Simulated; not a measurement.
# Which axis? Three views of Sr₂NiWO₆

Sr₂NiWO₆ (space group I4/m, No. 87), a = 5.507 Å and c = 7.901 Å. The picture shows the structure after relaxing cell and atoms with PBEsol.

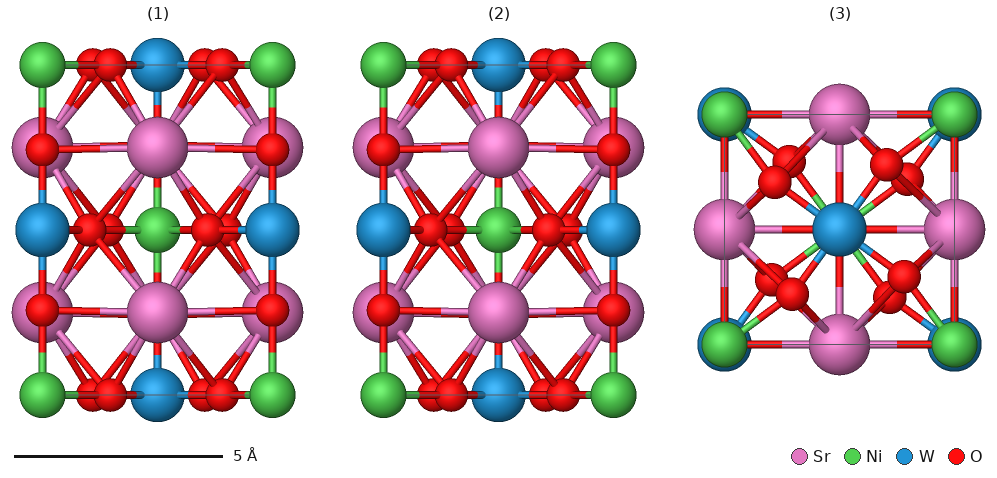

## Exercises

1. Which panel looks down c?

## Answers

1. Panel (3). Down c the outline of a tetragonal cell is a square, 5.51 Å on a side. The other two show rectangles of 5.51 by 7.90 Å.

Atoms that lie behind one another merge in such a view: the 45 balls drawn show at 30 places down a, 30 places down b and 17 places down c.

Run time: 37 s on 8 threads of Arm Neoverse V2, shared host (cell relaxation, PBEsol, spin-polarised, Sr2NiWO6, 10 atoms, k-mesh 6×6×6, cutoff 420 eV).
